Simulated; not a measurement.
**AlP (triplet): inputs that go wrong at distance Al1–P2 = 2.208 Å**

2 inputs are run for AlP (triplet) as typed; the log has to tell whether the result can be used and what must change.

Computed with an electronic-structure code, Gaussian basis. Level: the settings change from run to run.

19 further runs of the same task are left out: 1 for a known fault of the program, 11 that didn't finish, 7 set aside as unsound or not needed.

## 1. What is computed

The geometry derives from a PBE0/def2-TZVP stationary point (not a proven minimum). One bond is set to the value named and the two fragments are kept rigid.

2 atoms, charge 0, spin multiplicity 3.

Atoms are counted from 1 here; the program's logs count them from 0.

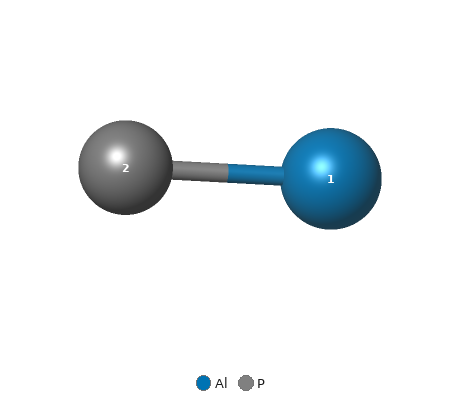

The structure; aluminium blue, phosphorus grey; atoms are numbered from 1 in the order of the file.

## 2. Try 1

Contents of in.yaml:

```yaml
crystal:
  periodic: [false, false, false]
  atoms:
    - {symbol: Al, position_ang: [0.000000, 0.000000, 0.000000]}
    - {symbol: P, position_ang: [0.000000, 0.000000, 2.208000]}
basis:
  gaussian: {orbitals: 6-31G, point_charges: [{charge: 1.00, position_ang: [3.323, 0.752, 0.015]}]}
magnetization: {spin_polarized: false, initial_magnetization: 2}
correlation: {method: fic_mrcisd_q, electrons: outside_noble_gas}
```

The run is started by

```console
$ dft run in.yaml --threads 1 --pin off --events-out ev --progress --plain --max-ram 2393MiB
```

The log of the run:

```text
Error: this correlation method needs an active space: name one as the reference
```

Run time: 0.03 s. Hardware: 1 thread of Arm Neoverse V1, shared host.

What is wrong: The run was refused. This method needs an active space and has none. Cure: add an active_space block.

## 3. Try 2

Contents of in.yaml:

```yaml
crystal:
  periodic: [false, false, false]
  atoms:
    - {symbol: Al, position_ang: [0.000000, 0.000000, 0.000000]}
    - {symbol: P, position_ang: [0.000000, 0.000000, 4.172458]}
basis:
  gaussian: {orbitals: 6-31G}
magnetization: {spin_polarized: false, initial_magnetization: 2}
correlation: {active_space: {window: {electrons: 6, orbitals: 6}, states: [{multiplicity: 3, weights: [1, 1, 1]}, {multiplicity: 5, weights: [1]}], root: 1}}
```

Launched as before.

The log of the run (excerpt; [...] marks lines left out):

```text
Functional definition: HF
  name "HF"
  cite "Fock, Z. Phys. 61, 126 (1930) doi:10.1007/BF01340294"
  parent pbe
[...]
483 factors; integrals over basis functions are off by at most 5.5e-8 eV
[...]
mean field -15850.32254339 eV, -582.4886097353 hartree, gradient 1.1e-6 eV, S^2 2.000000; 17 other end points of the search recorded, 0 dependent functions left out
reference -15850.32254339 eV, -582.4886097353 hartree; 15, 13 occupied and 11, 13 virtual orbitals, 483 factors
state -15852.14961788 eV, -582.5557534842 hartree
state -15852.06885571 eV, -582.5527855291 hartree
state -15850.24176040 eV, -582.4856410149 hartree
state -15852.06282108 eV, -582.5525637605 hartree
Total energy: -15852.06885571 eV, -582.5527855291 hartree
```

Wall time 10 s (1 thread of Arm Neoverse V1, shared host).

What is wrong: The run converged, which proves nothing about the input. The coordinates are scaled by the bohr-ångström factor. The shortest distance is 4.17 Å, against 2.21 Å in the geometry of step 1. Its energy belongs to another geometry. Cure: restore the coordinates in ångström.

## 4. How the runs ended

```csv
try,level,ended,cause,time
1,'fic_mrcisd_q'/6-31G,refused,this method needs an active space and has none,0.03 s
2,"CASSCF(6,6)/6-31G",converged,the coordinates are scaled by the bohr-ångström factor,10 s
```

1 refused, 1 converged. The input that converges on a wrong geometry or spin is the dangerous one: no error points at it, so geometry and ⟨S²⟩ have to be checked.
